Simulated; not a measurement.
# FH₆NSi₂Sn: one molecule under many settings

Aim: run FH₆NSi₂Sn under a spread of inputs, and see what each costs and gives.

The runs use an electronic-structure code, Gaussian basis; the settings change from run to run.

## 1. The geometry

The geometry comes from an earlier relaxation with PBE0-D4 in a triple-zeta def2 set; it is a stationary point, not always the lowest conformer. Sn takes a core potential in def2 sets; no spin-orbit term is included.

SMILES `[F][Sn][N]([SiH3])[SiH3]`, 11 atoms, charge 0, spin multiplicity 1.

Atoms are counted from 1 here; the program's logs count them from 0.

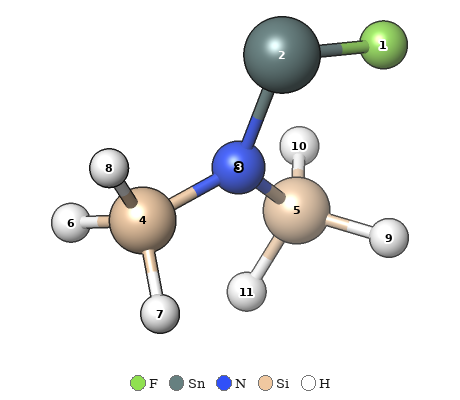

The structure; fluorine green, tin teal, nitrogen blue, silicon light orange, hydrogen white; atoms are numbered from 1 in the order of the file.

As a file:

```xyz
11
FH6NSi2Sn
F    -0.9650    2.8943   -0.0680
Sn   -1.3172    1.5752    1.3282
N    -0.2367    0.1671    0.3152
Si   -0.0748   -1.4171    0.9884
Si    0.5202    0.5439   -1.2125
H    -0.6525   -2.4687    0.1092
H     1.3425   -1.7727    1.2667
H    -0.8238   -1.4209    2.2816
H     1.5332    1.6194   -1.0787
H    -0.4751    0.9204   -2.2461
H     1.2145   -0.6979   -1.6634
```

## 2. PBE0/STO-3G

This run has a grid of angular degree 23, high accuracy.

Input file in.yaml:

```yaml
crystal:
  periodic: [false, false, false]
  atoms:
    - {symbol: F, position_ang: [-0.965037, 2.894275, -0.068032]}
    - {symbol: Sn, position_ang: [-1.317211, 1.575220, 1.328248]}
    - {symbol: N, position_ang: [-0.236681, 0.167136, 0.315174]}
    - {symbol: Si, position_ang: [-0.074772, -1.417134, 0.988447]}
    - {symbol: Si, position_ang: [0.520174, 0.543916, -1.212497]}
    - {symbol: H, position_ang: [-0.652539, -2.468674, 0.109187]}
    - {symbol: H, position_ang: [1.342543, -1.772725, 1.266672]}
    - {symbol: H, position_ang: [-0.823770, -1.420912, 2.281624]}
    - {symbol: H, position_ang: [1.533181, 1.619382, -1.078732]}
    - {symbol: H, position_ang: [-0.475079, 0.920443, -2.246117]}
    - {symbol: H, position_ang: [1.214493, -0.697929, -1.663374]}
basis:
  gaussian: {orbitals: STO-3G, final_grid: {core_spheres: 8, valence_spheres: 7, degree: 23}}
hamiltonian: {xc: {name: PBE0}}
accuracy: high
output: {forces: true}
```

Started as:

```sh
> dft run in.yaml --threads 4 --pin off --events-out ev --progress --plain --max-ram 11315MiB
```

The log of the run (excerpt; [...] marks lines left out):

```text
Functional definition: PBE0
  name "PBE0"
  cite "Adamo & Barone, J. Chem. Phys. 110, 6158 (1999) doi:10.1063/1.478522"
  cite "Perdew, Burke & Ernzerhof, Phys. Rev. Lett. 77, 3865 (1996) doi:10.1103/PhysRevLett.77.3865"
  parent pbe
[...]
1269 factors; integrals over basis functions are off by at most 3.1e-8 eV
[...]
mean field -182126.11894914 eV, -6693.0114218634 hartree, gradient 9.6e-8 eV, S^2 0.000000; 0 other end points of the search recorded, 0 dependent functions left out
[...]
reference -182126.11895217 eV, -6693.0114219749 hartree; 50, 50 occupied and 11, 11 virtual orbitals, 1269 factors
Total energy: -182126.11895217 eV, -6693.0114219749 hartree
Atom 0 at    -0.965037     2.894275    -0.068032 Å, force    -0.088965    -1.232705     0.891750 eV/Å
Atom 1 at    -1.317211     1.575220     1.328248 Å, force     1.119763    -0.306486    -1.740788 eV/Å
Atom 2 at    -0.236681     0.167136     0.315174 Å, force    -1.380443     2.281732     1.004350 eV/Å
Atom 3 at    -0.074772    -1.417134     0.988447 Å, force    -0.122326    -1.432797     1.072428 eV/Å
Atom 4 at     0.520174     0.543916    -1.212497 Å, force     0.751878    -0.278426    -1.126545 eV/Å
Atom 5 at    -0.652539    -2.468674     0.109187 Å, force     0.415484     0.640087     0.507802 eV/Å
Atom 6 at     1.342543    -1.772725     1.266672 Å, force    -0.864764     0.193439    -0.234680 eV/Å
Atom 7 at    -0.823770    -1.420912     2.281624 Å, force     0.625284    -0.125126    -1.002622 eV/Å
Atom 8 at     1.533181     1.619382    -1.078732 Å, force    -0.637237    -0.581456    -0.140984 eV/Å
Atom 9 at    -0.475079     0.920443    -2.246117 Å, force     0.625872    -0.141887     0.593462 eV/Å
Atom 10 at     1.214493    -0.697929    -1.663374 Å, force    -0.444547     0.983626     0.175828 eV/Å
Dipole moment:     0.020620    -0.068042     0.005312 e Å
```

Wall time 1.8 s (4 threads of Arm Neoverse V1, shared host).

Largest force 2.850 eV/Å, dipole 0.34 D.

## 3. CAM-B3LYP/def2-TZVP

Set apart from the defaults: charge +1, multiplicity 2, density fitting with def2-universal-jkfit, high accuracy.

in.yaml: that of step 2 with these lines changed.

```diff
@@ -15,4 +15,6 @@
 basis:
-  gaussian: {orbitals: STO-3G, final_grid: {core_spheres: 8, valence_spheres: 7, degree: 23}}
-hamiltonian: {xc: {name: PBE0}}
+  gaussian: {orbitals: def2-TZVP, fitting: {mean_field: def2-universal-jkfit}}
+total_charge: 1
+magnetization: {spin_polarized: true, initial_magnetization: 1}
+hamiltonian: {xc: {name: CAM-B3LYP}}
 accuracy: high
```

The command is unchanged.

The log of the run (excerpt; [...] marks lines left out):

```text
Functional definition: CAM-B3LYP
  name "CAM-B3LYP"
  cite "Yanai, Tew & Handy, Chem. Phys. Lett. 393, 51 (2004) doi:10.1016/j.cplett.2004.06.011"
  cite "Iikura, Tsuneda, Yanai & Hirao, J. Chem. Phys. 115, 3540 (2001) doi:10.1063/1.1383587"
  cite "Becke, Phys. Rev. A 38, 3098 (1988) doi:10.1103/PhysRevA.38.3098"
  cite "Lee, Yang & Parr, Phys. Rev. B 37, 785 (1988) doi:10.1103/PhysRevB.37.785"
  cite "Vosko, Wilk & Nusair, Can. J. Phys. 58, 1200 (1980) doi:10.1139/p80-159"
[...]
  # Exact exchange under (alpha + beta erf(omega r))/r, Becke's under what is left of 1/r.
[...]
736 factors; integrals over basis functions are off by at most 1.6e0 eV
736 factors; integrals over basis functions are off by at most 8.3e-7 eV
[...]
mean field -25885.67128658 eV, -951.2808738437 hartree, gradient 1.8e-8 eV, S^2 0.759339; 2 other end points of the search recorded, 0 dependent functions left out
[...]
Atom 1 at    -1.317211     1.575220     1.328248 Å, force    -1.664036     2.513959     1.352600 eV/Å
Atom 2 at    -0.236681     0.167136     0.315174 Å, force     1.044929    -0.812727    -1.309213 eV/Å
Atom 3 at    -0.074772    -1.417134     0.988447 Å, force    -0.123040    -2.003691     1.418976 eV/Å
Atom 4 at     0.520174     0.543916    -1.212497 Å, force     1.198403    -0.235392    -1.923822 eV/Å
Atom 5 at    -0.652539    -2.468674     0.109187 Å, force     0.024899     0.381042    -0.232301 eV/Å
Atom 6 at     1.342543    -1.772725     1.266672 Å, force    -0.007133     0.369628    -0.250736 eV/Å
Atom 7 at    -0.823770    -1.420912     2.281624 Å, force     0.126190     0.191663    -0.333152 eV/Å
Atom 8 at     1.533181     1.619382    -1.078732 Å, force    -0.233673     0.039257     0.369811 eV/Å
Atom 9 at    -0.475079     0.920443    -2.246117 Å, force    -0.226169     0.041744     0.373985 eV/Å
Atom 10 at     1.214493    -0.697929    -1.663374 Å, force    -0.210379     0.186954     0.250668 eV/Å
Dipole moment:     0.242324    -0.874401     0.107794 e Å
```

It took 31 s on 4 threads of Arm Neoverse V1, shared host; peak memory 1.1 GiB.

Largest force 3.304 eV/Å, ⟨S²⟩ 0.759.

## 4. wB97/def2-SVPD

Options: atoms shaken by 0.08 Å.

Input file in.yaml:

```yaml
crystal:
  periodic: [false, false, false]
  atoms:
    - {symbol: F, position_ang: [-0.918384, 2.888032, -0.133568]}
    - {symbol: Sn, position_ang: [-1.359886, 1.730745, 1.496629]}
    - {symbol: N, position_ang: [-0.235594, 0.133373, 0.356522]}
    - {symbol: Si, position_ang: [-0.122320, -1.337682, 0.974892]}
    - {symbol: Si, position_ang: [0.502893, 0.709060, -1.270622]}
    - {symbol: H, position_ang: [-0.649927, -2.486873, -0.056940]}
    - {symbol: H, position_ang: [1.242934, -1.891257, 1.212618]}
    - {symbol: H, position_ang: [-0.894297, -1.415960, 2.412998]}
    - {symbol: H, position_ang: [1.490292, 1.573947, -0.999347]}
    - {symbol: H, position_ang: [-0.420029, 0.909852, -2.194467]}
    - {symbol: H, position_ang: [1.273179, -0.767953, -1.645795]}
basis:
  gaussian: {orbitals: def2-SVPD}
hamiltonian: {xc: {name: wB97}}
output: {forces: true}
```

The command is unchanged.

The log of the run (excerpt; [...] marks lines left out):

```text
Functional definition: wB97
  name "wB97"
  cite "Chai & Head-Gordon, J. Chem. Phys. 128, 084106 (2008) doi:10.1063/1.2834918"
  cite "Becke, J. Chem. Phys. 107, 8554 (1997) doi:10.1063/1.475007"
[...]
  # The coefficients of nought are those of the uniform gas.
[...]
      + integral(e_c_pw_opposite_spin*poly(b97_u_opposite, 1, cos1, cos2, cos3, cos4))
1553 factors; their error is unknown
811 factors; integrals over basis functions are off by at most 3.3e-5 eV
[...]
mean field -25883.69624398 eV, -951.2082923669 hartree, gradient 6.1e-5 eV, S^2 0.000000; 0 other end points of the search recorded, 0 dependent functions left out
[...]
reference -25883.69622968 eV, -951.2082918414 hartree; 36, 36 occupied and 135, 135 virtual orbitals, 1553 factors
Total energy: -25883.69622968 eV, -951.2082918414 hartree
Atom 0 at    -0.918384     2.888032    -0.133568 Å, force    -0.210564    -0.335680     0.663078 eV/Å
Atom 1 at    -1.359886     1.730745     1.496629 Å, force     1.458459    -1.276529    -2.048660 eV/Å
Atom 2 at    -0.235594     0.133373     0.356522 Å, force    -1.079519     6.739914    -1.741492 eV/Å
Atom 3 at    -0.122320    -1.337682     0.974892 Å, force    -0.649080    -5.828953     1.521055 eV/Å
Atom 4 at     0.502893     0.709060    -1.270622 Å, force     0.839195    -6.604608     4.002530 eV/Å
Atom 5 at    -0.649927    -2.486873    -0.056940 Å, force     0.154941     1.163430     1.233850 eV/Å
Atom 6 at     1.242934    -1.891257     1.212618 Å, force     0.231902     0.213406     0.253283 eV/Å
Atom 7 at    -0.894297    -1.415960     2.412998 Å, force     0.637915     0.108827    -1.505725 eV/Å
Atom 8 at     1.490292     1.573947    -0.999347 Å, force     2.498924     2.688569     0.425800 eV/Å
Atom 9 at    -0.420029     0.909852    -2.194467 Å, force    -2.936643     1.038217    -3.014031 eV/Å
Atom 10 at     1.273179    -0.767953    -1.645795 Å, force    -0.945529     2.093407     0.210312 eV/Å
Dipole moment:    -0.405008     0.529924     0.552119 e Å
```

It took 9 s on 4 threads of Arm Neoverse V1, shared host; peak memory 0.5 GiB.

Largest force 7.768 eV/Å, dipole 4.16 D.

## 5. r2SCAN0/def2-mTZVP

Set apart from the defaults: relativity set to none, high accuracy.

Input file in.yaml:

```yaml
crystal:
  periodic: [false, false, false]
  atoms:
    - {symbol: F, position_ang: [-0.965037, 2.894275, -0.068032]}
    - {symbol: Sn, position_ang: [-1.317211, 1.575220, 1.328248]}
    - {symbol: N, position_ang: [-0.236681, 0.167136, 0.315174]}
    - {symbol: Si, position_ang: [-0.074772, -1.417134, 0.988447]}
    - {symbol: Si, position_ang: [0.520174, 0.543916, -1.212497]}
    - {symbol: H, position_ang: [-0.652539, -2.468674, 0.109187]}
    - {symbol: H, position_ang: [1.342543, -1.772725, 1.266672]}
    - {symbol: H, position_ang: [-0.823770, -1.420912, 2.281624]}
    - {symbol: H, position_ang: [1.533181, 1.619382, -1.078732]}
    - {symbol: H, position_ang: [-0.475079, 0.920443, -2.246117]}
    - {symbol: H, position_ang: [1.214493, -0.697929, -1.663374]}
basis:
  gaussian: {orbitals: def2-mTZVP}
hamiltonian: {xc: {name: r2SCAN0}, pseudopotentials: {relativity: none}}
accuracy: high
output: {forces: true}
```

Launched as before.

The log of the run (excerpt; [...] marks lines left out):

```text
Functional definition: r2SCAN0
  name "r2SCAN0"
  cite "Bursch, Neugebauer, Ehlert & Grimme, J. Chem. Phys. 156, 134105 (2022) doi:10.1063/5.0086040"
  cite "Furness, Kaplan, Ning, Perdew & Sun, J. Phys. Chem. Lett. 11, 8208 (2020) doi:10.1021/acs.jpclett.0c02405"
  cite "Furness, Kaplan, Ning, Perdew & Sun, J. Phys. Chem. Lett. 11, 9248 (2020) doi:10.1021/acs.jpclett.0c03077"
  parent r2scan
[...]
2884 factors; integrals over basis functions are off by at most 1.3e-8 eV
[...]
mean field -25892.76180863 eV, -951.5414457227 hartree, gradient 3.9e-8 eV, S^2 0.000000; 0 other end points of the search recorded, 0 dependent functions left out
[...]
reference -25892.76180959 eV, -951.5414457582 hartree; 36, 36 occupied and 100, 100 virtual orbitals, 2884 factors
Total energy: -25892.76180959 eV, -951.5414457582 hartree
[...]
Atom 1 at    -1.317211     1.575220     1.328248 Å, force    -0.071286    -0.028520     0.139921 eV/Å
Atom 2 at    -0.236681     0.167136     0.315174 Å, force     0.008936     0.003553    -0.017343 eV/Å
Atom 3 at    -0.074772    -1.417134     0.988447 Å, force    -0.000500    -0.104997     0.063954 eV/Å
Atom 4 at     0.520174     0.543916    -1.212497 Å, force     0.045785     0.037727    -0.101648 eV/Å
Atom 5 at    -0.652539    -2.468674     0.109187 Å, force     0.046212     0.058684     0.066429 eV/Å
Atom 6 at     1.342543    -1.772725     1.266672 Å, force    -0.098145     0.008342    -0.017103 eV/Å
Atom 7 at    -0.823770    -1.420912     2.281624 Å, force     0.056609    -0.015685    -0.088391 eV/Å
Atom 8 at     1.533181     1.619382    -1.078732 Å, force    -0.066624    -0.074151    -0.021845 eV/Å
Atom 9 at    -0.475079     0.920443    -2.246117 Å, force     0.077459    -0.024127     0.061991 eV/Å
Atom 10 at     1.214493    -0.697929    -1.663374 Å, force    -0.042692     0.092703     0.018003 eV/Å
Dipole moment:    -0.210924    -0.198199     0.481362 e Å
```

It took 16 s on 4 threads of Arm Neoverse V1, shared host; peak memory 0.82 GiB.

Largest force 0.160 eV/Å, dipole 2.70 D.

## 6. r2SCAN0/ANO-RCC-VTZP

This run has D4 dispersion.

in.yaml: that of step 5 with these lines changed.

```diff
@@ -15,5 +15,3 @@
 basis:
-  gaussian: {orbitals: def2-mTZVP}
-hamiltonian: {xc: {name: r2SCAN0}, pseudopotentials: {relativity: none}}
-accuracy: high
-output: {forces: true}
+  gaussian: {orbitals: ANO-RCC-VTZP}
+hamiltonian: {xc: {name: r2SCAN0}, dispersion: d4}
```

The command is unchanged.

The log of the run (excerpt; [...] marks lines left out):

```text
Functional definition: r2SCAN0
  name "r2SCAN0"
  cite "Bursch, Neugebauer, Ehlert & Grimme, J. Chem. Phys. 156, 134105 (2022) doi:10.1063/5.0086040"
  cite "Furness, Kaplan, Ning, Perdew & Sun, J. Phys. Chem. Lett. 11, 8208 (2020) doi:10.1021/acs.jpclett.0c02405"
  cite "Furness, Kaplan, Ning, Perdew & Sun, J. Phys. Chem. Lett. 11, 9248 (2020) doi:10.1021/acs.jpclett.0c03077"
  parent r2scan
[...]
2314 factors; their error is unknown
[...]
mean field -188168.21841514 eV, -6915.0544817569 hartree, gradient 3.3e-5 eV, S^2 0.000000; 0 other end points of the search recorded, 0 dependent functions left out
reference -188168.21843713 eV, -6915.0544825653 hartree; 50, 50 occupied and 230, 230 virtual orbitals, 2314 factors
Total energy: -188168.31928907 eV, -6915.0581888057 hartree
Relativity: scalar
```

Run time: 22 s. Hardware: 4 threads of Arm Neoverse V1, shared host; peak memory 1.2 GiB.

(Continued in part 2 of 2.)
